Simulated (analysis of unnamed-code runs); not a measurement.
# Configuration coordinates: V_La in La₂O₃

A La vacancy (V_La) in La₂O₃ (P3̄m1), in a supercell of 90 atoms, PBE. The upper curve is the defect before it captures an electron that waits at the conduction-band edge, the lower one after the capture. Points are runs on the straight line between the two relaxed structures, lines harmonic fits. The two panels have one scale, with a break between them.

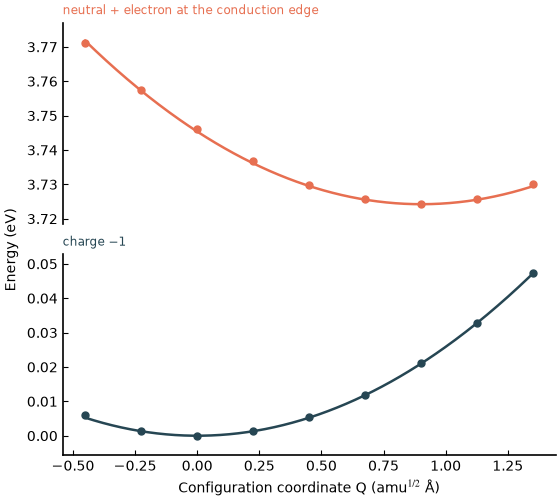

The two minima lie 0.90 amu¹ᐟ² Å apart, and the upper one is 3.72 eV higher. That 3.72 eV is the energy set free when the electron is captured; PBE makes gaps too small as a rule, so the true one is probably larger. The curves stay far apart near the minima, so no thermal barrier can be read off; the rate hangs on how far the vibrational states of the two overlap. The curvatures amount to vibrations of 15 meV below and 15 meV above; with the relaxation energies of 0.02 and 0.02 eV this gives Huang–Rhys factors of 1.4 and 1.5. The diagram follows a single effective mode.

Unless a measurement is named, the values are calculated.

Measured cost of this study's runs, whether or not they are used above, all on 4 threads of Arm Neoverse V1, shared host:

| run | level | formula | atoms | charge | k-mesh | cutoff | runs | wall time |
| --- | --- | --- | --- | --- | --- | --- | --- | --- |
| relaxation of atoms | PBE | La35O54 | 89 | -1 | 1×1×1 | 420 eV | 1 | 4.1 min |
| relaxation of atoms | PBE, spin-polarised | La35O54 | 89 | -1 | 1×1×1 | 420 eV | 1 | 11 min |
| relaxation of atoms | PBE, spin-polarised | La35O54 | 89 | 0 | 1×1×1 | 420 eV | 2 | 12 to 14 min each |
| write-host-input (post-processing) | PBE | La2O3 | 5 | 0 | – | – | 2 | 0.38 to 0.39 s each |
| relaxation of atoms | PBE | La2O3 | 45 | 0 | 1×1×2 | 420 eV | 1 | 31 s |
| SCF, from a saved state | PBE | La35O54 | 89 | -1 | 1×1×1 | 420 eV | 1 | 24 s |
| SCF, from a saved state | PBE, spin-polarised | La35O54 | 89 | 0 | 1×1×1 | 420 eV | 11 | 33 s to 17 min each |
| SCF and fields at the nuclei, from a saved state | PBE, spin-polarised | La35O54 | 89 | -1 | 1×1×1 | 420 eV | 1 | 62 s |
| SCF and fields at the nuclei, from a saved state | PBE, spin-polarised | La35O54 | 89 | 0 | 1×1×1 | 420 eV | 2 | 51 to 52 s each |
| SCF | PBE | La2O3 | 45 | 0 | 1×1×2 | 420 eV | 1 | 15 s |
| SCF and bands | PBE | La2O3 | 5 | 0 | 8×8×5 | 420 eV | 1 | 4.9 s |
| place-levels (post-processing) | PBE | La35O54 | 89 | 0 | – | – | 1 | 0.52 s |
| SCF, from a saved state | PBE, spin-polarised | La35O54 | 89 | -1 | 1×1×1 | 420 eV | 9 | 36 s to 1.7 min each |

Each time is that of one step. Some steps read the files of earlier runs, which need not all be listed here.
